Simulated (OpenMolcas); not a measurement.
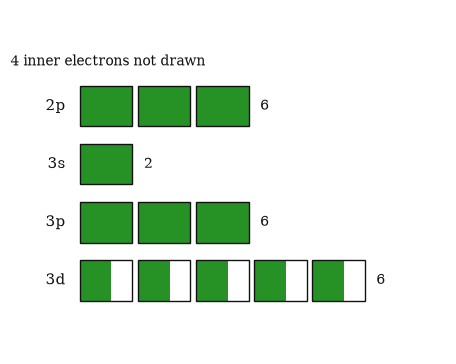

*The outer shells of the leading configuration of the lowest level: a box for each of the 2l + 1 orbitals, shaded by the share of the shell that is filled, with the electron count at the right.*

## Multiconfigurational calculation: Fe²⁺ (part 1 of 2)

- system: Fe²⁺, among 4 point charges of −2.5 e at 2.14 Å, square (D4h), whose field is part of the energies.
- method: state-averaged CASSCF, active space 6 electrons in the shell 3d, basis ANO-RCC-VDZP, DKH2 scalar Hamiltonian, spin-orbit coupling by RASSI with atomic mean-field integrals (OpenMolcas)

### Input file
```
&GATEWAY
Coord
1

Fe 0.0 0.0 0.0
Basis=ANO-RCC-VDZP
Group=XYZ
NoMove
AngMom=0.0 0.0 0.0
AMFI
XField
2 Angstrom 0
2.140000 0.000000 0.000000 -2.500000
0.000000 2.140000 0.000000 -2.500000
&SEWARD
&RASSCF
FileOrb=start.orb
Symmetry=1
Spin=5
nActEl=6 0 0
Inactive=3 6
Ras2=5 0
CIRoot=5 5 1
SDav=5
CIMx=300
Iter=120 100
PrWF=0.3
OrbListing=Nothing
MaxOrb=0
>>> COPY $Project.JobIph JOB001
&RASSCF
FileOrb=start.orb
Symmetry=1
Spin=3
nActEl=6 0 0
Inactive=3 6
Ras2=5 0
CIRoot=45 45 1
SDav=45
CIMx=300
Iter=120 100
PrWF=0.3
OrbListing=Nothing
MaxOrb=0
>>> COPY $Project.JobIph JOB002
&RASSCF
FileOrb=start.orb
Symmetry=1
Spin=1
nActEl=6 0 0
Inactive=3 6
Ras2=5 0
CIRoot=50 50 1
SDav=50
CIMx=300
Iter=120 100
PrWF=0.3
OrbListing=Nothing
MaxOrb=0
>>> COPY $Project.JobIph JOB003
&RASSI
NrOfJobIphs=3 5 45 50
1 2 3 4 5
1 2 3 4 5 6 7 8 9 10 11 12 13 14 15 16 17 18 19 20 21 22 23 24 25 26 27
28 29 30 31 32 33 34 35 36 37 38 39 40 41 42 43 44 45
1 2 3 4 5 6 7 8 9 10 11 12 13 14 15 16 17 18 19 20 21 22 23 24 25 26 27
28 29 30 31 32 33 34 35 36 37 38 39 40 41 42 43 44 45 46 47 48 49 50
IphNames
JOB001
JOB002
JOB003
EJob
SpinOrbit
DIPRint=1.0
SOCoupling=1000.0
Subsets=2
Property=9
'ANGMOM' 1 'ANGMOM' 2 'ANGMOM' 3 'MLTPL  1' 1 'MLTPL  1' 2 'MLTPL  1' 3
'AMFI' 1 'AMFI' 2 'AMFI' 3
SOProperty=3
'ANGMOM' 1 'ANGMOM' 2 'ANGMOM' 3
```

The file start.orb holds starting orbitals from an earlier step. A driver script formed the levels outside the program, from RASSI's spin-orbit matrix and the active-space energies, averaged over the components of each term or state.

Command:
```bash
OMP_NUM_THREADS=1 MOLCAS_MEM=1689 MOLCAS_PROJECT=a pymolcas a.inp > a.log  # once for each step of the input, in one work folder
```

### The program's output (extracts)
```
--- SEWARD ---
Basis set label: FE.ANO-RCC...5S4P2D1F.

      Electronic valence basis set:
      ------------------
      Associated Effective Charge  26.000000 au
      Associated Actual Charge     26.000000 au
      Nuclear Model: Point charge

      Shell  nPrim  nBasis  Cartesian Spherical Contaminant
         s      21       5        X
         p      15       4        X
         d      10       2                 X
         f       6       1                 X
                  Relativistic Douglas-Kroll-Hess integrals:
                    - DKH order of Hamiltonian: 2
                    - DKH order of Properties : 0
                  Atomic mean-field integrals
--- RASSCF ---
Wave function specifications:
      -----------------------------

      Number of closed shell electrons          18
      Number of electrons in active shells       6
      Max number of holes in RAS1 space          0
      Max nr of electrons in RAS3 space          0
      Number of inactive orbitals                9
      Number of active orbitals                  5
      Number of secondary orbitals              20
      Spin quantum number                      2.0
      State symmetry                             1
Orbital specifications:
      -----------------------

      Symmetry species                           1   2
                                                ag  au
      Frozen orbitals                            0   0
      Inactive orbitals                          3   6
      Active orbitals                            5   0
      RAS1 orbitals                              0   0
      RAS2 orbitals                              5   0
      RAS3 orbitals                              0   0
      Secondary orbitals                         7  13
      Deleted orbitals                           0   0
      Number of basis functions                 15  19
      Number of CSFs                             5
      Number of root(s) required                 5
      Iter CI   SX   CI       RASSCF       Energy    max ROT     max BLB   max BLB  Level Ln srch  Step   QN
          iter iter root      energy       change     param      element    value   shift minimum  type update
 Nr of preliminary CI iterations:   1
      Total energies have been shifted. Add                -1000.00 au
        1   1    7    0  -275.42359925    0.00E+00  -1.03E-01*   8  15 1  2.43E-01*  0.36   0.00    SX    NO
        2   1    8    0  -275.47630388   -5.27E-02* -6.85E-02    6  12 2  1.39E-01*  0.51   0.00    SX    NO
        3   1    7    0  -275.49007618   -1.38E-02*  2.70E-02    4  10 2 -5.63E-02*  0.42   0.00    SX    NO
        4   1    7    0  -275.49401834   -3.94E-03* -2.65E-02    6  12 2  2.85E-02*  0.46   0.00    SX    NO
        5   1    7    0  -275.49537552   -1.36E-03*  1.59E-02    4  10 2 -1.80E-02*  0.43   0.91    QN   YES
        6   1    7    0  -275.49596807   -5.93E-04*  1.61E-02    5  11 2 -7.53E-03*  0.43   2.05    LS   YES
        7   1    6    0  -275.49617618   -2.08E-04* -4.38E-03    6  13 1 -3.77E-03*  0.44   1.04    QN   YES
        8   1    6    0  -275.49619912   -2.29E-05* -7.04E-04    8  15 1 -9.19E-04*  0.44   1.20    QN   YES
        9   1    5    0  -275.49620127   -2.15E-06*  4.73E-04    5  12 1  2.61E-04*  0.43   1.29    QN   YES
       10   1    5    0  -275.49620154   -2.71E-07*  2.35E-04    6  10 1 -1.00E-04*  0.43   1.20    QN   YES
       11   1    5    0  -275.49620157   -3.36E-08* -1.42E-04    8  15 1  4.46E-05   0.44   1.49    QN   YES
       12   1    4    0  -275.49620158   -8.47E-09  -1.71E-05    5  12 1 -1.49E-05   0.44   1.16    QN   YES
      Convergence after 12 iterations
       13   1    4    0  -275.49620158   -4.83E-10  -1.71E-05    5  12 1 -3.22E-06   0.44   1.16    QN   YES
      Natural orbitals and occupation numbers for root  1
      sym 1:   2.000000   1.000000   1.000000   1.000000   1.000000
      Natural orbitals and occupation numbers for root  2
      sym 1:   1.000000   2.000000   1.000000   1.000000   1.000000
      Natural orbitals and occupation numbers for root  3
      sym 1:   1.000000   1.000000   1.000000   2.000000   1.000000
::    RASSCF root number  1 Total energy:  -1275.54851847
::    RASSCF root number  2 Total energy:  -1275.51321087
::    RASSCF root number  3 Total energy:  -1275.51321087
::    RASSCF root number  4 Total energy:  -1275.46450666
::    RASSCF root number  5 Total energy:  -1275.44156104
--- RASSCF ---
Wave function specifications:
      -----------------------------

      Number of closed shell electrons          18
      Number of electrons in active shells       6
      Max number of holes in RAS1 space          0
      Max nr of electrons in RAS3 space          0
      Number of inactive orbitals                9
      Number of active orbitals                  5
      Number of secondary orbitals              20
      Spin quantum number                      1.0
      State symmetry                             1
Orbital specifications:
      -----------------------

      Symmetry species                           1   2
                                                ag  au
      Frozen orbitals                            0   0
      Inactive orbitals                          3   6
      Active orbitals                            5   0
      RAS1 orbitals                              0   0
      RAS2 orbitals                              5   0
      RAS3 orbitals                              0   0
      Secondary orbitals                         7  13
      Deleted orbitals                           0   0
      Number of basis functions                 15  19
      Number of CSFs                            45
      Number of root(s) required                45
      Iter CI   SX   CI       RASSCF       Energy    max ROT     max BLB   max BLB  Level Ln srch  Step   QN
          iter iter root      energy       change     param      element    value   shift minimum  type update
 Nr of preliminary CI iterations:   1
      Total energies have been shifted. Add                -1000.00 au
        1   1    7    0  -275.34300705    0.00E+00  -9.75E-03    8  15 1 -2.25E-02*  0.42   0.00    SX    NO
        2   1    7    0  -275.34371862   -7.12E-04*  3.10E-03    4  12 2 -1.96E-02*  0.40   0.00    SX    NO
        3   1    7    0  -275.34384367   -1.25E-04* -2.41E-03    6  10 2  6.14E-03*  0.41   0.00    SX    NO
        4   1    6    0  -275.34387851   -3.48E-05* -1.30E-03    4  12 2 -5.08E-03*  0.40   0.00    SX    NO
        5   1    7    0  -275.34388967   -1.12E-05*  4.57E-04    5  11 2  2.49E-03*  0.41   0.65    QN   YES
        6   1    5    0  -275.34389515   -5.48E-06* -3.25E-04    4  10 1  1.47E-04*  0.40   1.05    QN   YES
        7   1    5    0  -275.34389541   -2.54E-07* -3.95E-04    4  10 1  8.71E-05   0.40   2.22    LS   YES
        8   1    5    0  -275.34389552   -1.10E-07*  6.47E-05    4  12 2 -1.32E-04*  0.40   1.00    QN   YES
        9   1    4    0  -275.34389555   -3.04E-08* -1.30E-05    5  12 1  2.47E-05   0.40   1.20    QN   YES
       10   1    4    0  -275.34389555   -1.38E-09   2.38E-06    4  12 2  5.77E-06   0.40   1.11    QN   YES
      Convergence after 10 iterations
       11   1    4    0  -275.34389555   -5.71E-11   2.38E-06    4  13 1  1.29E-06   0.40   1.11    QN   YES
      Natural orbitals and occupation numbers for root  1
      sym 1:   1.787976   1.000700   1.975496   1.000700   0.235128
      Natural orbitals and occupation numbers for root  2
      sym 1:   1.868157   1.596418   1.004015   1.091110   0.440301
      Natural orbitals and occupation numbers for root  3
      sym 1:   1.004015   1.596417   1.868157   1.091110   0.440301
::    RASSCF root number  1 Total energy:  -1275.44179166
::    RASSCF root number  2 Total energy:  -1275.44126487
::    RASSCF root number  3 Total energy:  -1275.44126487
::    RASSCF root number  4 Total energy:  -1275.43427343
::    RASSCF root number  5 Total energy:  -1275.43034429
::    RASSCF root number  6 Total energy:  -1275.42562244
::    RASSCF root number  7 Total energy:  -1275.42562244
::    RASSCF root number  8 Total energy:  -1275.41994862
::    RASSCF root number  9 Total energy:  -1275.41829230
::    RASSCF root number 10 Total energy:  -1275.41605259
::    RASSCF root number 11 Total energy:  -1275.41454537
::    RASSCF root number 12 Total energy:  -1275.41454537
::    RASSCF root number 13 Total energy:  -1275.41075682
::    RASSCF root number 14 Total energy:  -1275.40487918
::    RASSCF root number 15 Total energy:  -1275.40447002
::    RASSCF root number 16 Total energy:  -1275.40447002
::    RASSCF root number 17 Total energy:  -1275.39634081
::    RASSCF root number 18 Total energy:  -1275.39634081
::    RASSCF root number 19 Total energy:  -1275.38826277
::    RASSCF root number 20 Total energy:  -1275.38063132
::    RASSCF root number 21 Total energy:  -1275.38063132
::    RASSCF root number 22 Total energy:  -1275.36830143
::    RASSCF root number 23 Total energy:  -1275.36830142
::    RASSCF root number 24 Total energy:  -1275.36621194
::    RASSCF root number 25 Total energy:  -1275.35701208
::    RASSCF root number 26 Total energy:  -1275.34255696
::    RASSCF root number 27 Total energy:  -1275.34255696
::    RASSCF root number 28 Total energy:  -1275.34240549
::    RASSCF root number 29 Total energy:  -1275.33848498
::    RASSCF root number 30 Total energy:  -1275.33813430
--- RASSCF ---
Wave function specifications:
      -----------------------------

      Number of closed shell electrons          18
      Number of electrons in active shells       6
      Max number of holes in RAS1 space          0
      Max nr of electrons in RAS3 space          0
      Number of inactive orbitals                9
      Number of active orbitals                  5
      Number of secondary orbitals              20
      Spin quantum number                      0.0
      State symmetry                             1
Orbital specifications:
      -----------------------

      Symmetry species                           1   2
                                                ag  au
      Frozen orbitals                            0   0
      Inactive orbitals                          3   6
      Active orbitals                            5   0
      RAS1 orbitals                              0   0
      RAS2 orbitals                              5   0
      RAS3 orbitals                              0   0
      Secondary orbitals                         7  13
      Deleted orbitals                           0   0
      Number of basis functions                 15  19
      Number of CSFs                            50
      Number of root(s) required                50
      Iter CI   SX   CI       RASSCF       Energy    max ROT     max BLB   max BLB  Level Ln srch  Step   QN
          iter iter root      energy       change     param      element    value   shift minimum  type update
 Nr of preliminary CI iterations:   1
      Total energies have been shifted. Add                -1000.00 au
        1   1    7    0  -275.26818726    0.00E+00  -4.40E-03    8  15 1 -8.73E-03*  0.39   0.00    SX    NO
        2   1    7    0  -275.26836132   -1.74E-04*  1.59E-03    4  12 2 -1.01E-02*  0.38   0.00    SX    NO
        3   1    7    0  -275.26839421   -3.29E-05* -1.22E-03    4  12 2  3.49E-03*  0.38   0.00    SX    NO
        4   1    6    0  -275.26840437   -1.02E-05* -7.09E-04    4  12 2 -2.90E-03*  0.38   0.00    SX    NO
        5   1    7    0  -275.26840799   -3.61E-06*  2.57E-04    4  12 2  1.52E-03*  0.38   0.63    QN   YES
        6   1    5    0  -275.26841005   -2.06E-06* -1.74E-04    6  10 1 -8.02E-05   0.38   1.04    QN   YES
        7   1    5    0  -275.26841012   -7.01E-08* -2.25E-04    6  10 1 -4.82E-05   0.38   2.29    LS   YES
        8   1    5    0  -275.26841015   -3.26E-08* -2.75E-05    4  12 2 -6.11E-05   0.38   1.00    QN   YES
        9   1    4    0  -275.26841016   -6.39E-09   4.65E-06    5  12 1  7.66E-06   0.38   1.15    QN   YES
      Convergence after  9 iterations
       10   1    4    0  -275.26841016   -1.94E-10   4.65E-06    4  12 2  2.43E-06   0.38   1.15    QN   YES
      Natural orbitals and occupation numbers for root  1
      sym 1:   1.986529   1.003898   1.354716   1.003898   0.650959
      Natural orbitals and occupation numbers for root  2
      sym 1:   1.285821   1.004029   1.991523   1.004029   0.714598
      Natural orbitals and occupation numbers for root  3
      sym 1:   0.886384   1.298511   1.769785   1.298511   0.746810
::    RASSCF root number  1 Total energy:  -1275.39662184
::    RASSCF root number  2 Total energy:  -1275.39625287
::    RASSCF root number  3 Total energy:  -1275.38051582
::    RASSCF root number  4 Total energy:  -1275.38033989
::    RASSCF root number  5 Total energy:  -1275.38033989
::    RASSCF root number  6 Total energy:  -1275.37168802
::    RASSCF root number  7 Total energy:  -1275.37010270
::    RASSCF root number  8 Total energy:  -1275.37010270
::    RASSCF root number  9 Total energy:  -1275.36594889
::    RASSCF root number 10 Total energy:  -1275.36277992
::    RASSCF root number 11 Total energy:  -1275.36126648
::    RASSCF root number 12 Total energy:  -1275.36126648
::    RASSCF root number 13 Total energy:  -1275.35461723
::    RASSCF root number 14 Total energy:  -1275.35417979
::    RASSCF root number 15 Total energy:  -1275.35417979
::    RASSCF root number 16 Total energy:  -1275.35201645
::    RASSCF root number 17 Total energy:  -1275.34655281
::    RASSCF root number 18 Total energy:  -1275.34172228
::    RASSCF root number 19 Total energy:  -1275.34054393
::    RASSCF root number 20 Total energy:  -1275.33118506
::    RASSCF root number 21 Total energy:  -1275.32751790
::    RASSCF root number 22 Total energy:  -1275.32622705
::    RASSCF root number 23 Total energy:  -1275.32622705
::    RASSCF root number 24 Total energy:  -1275.32391596
::    RASSCF root number 25 Total energy:  -1275.31241878
::    RASSCF root number 26 Total energy:  -1275.31241878
::    RASSCF root number 27 Total energy:  -1275.30891575
::    RASSCF root number 28 Total energy:  -1275.30022857
::    RASSCF root number 29 Total energy:  -1275.30022857
::    RASSCF root number 30 Total energy:  -1275.26883411
```

(Continued in part 2.) Outcome of the run: converged.

The OpenMolcas run behind this took 30 s of wall time on one thread (processor not recorded).
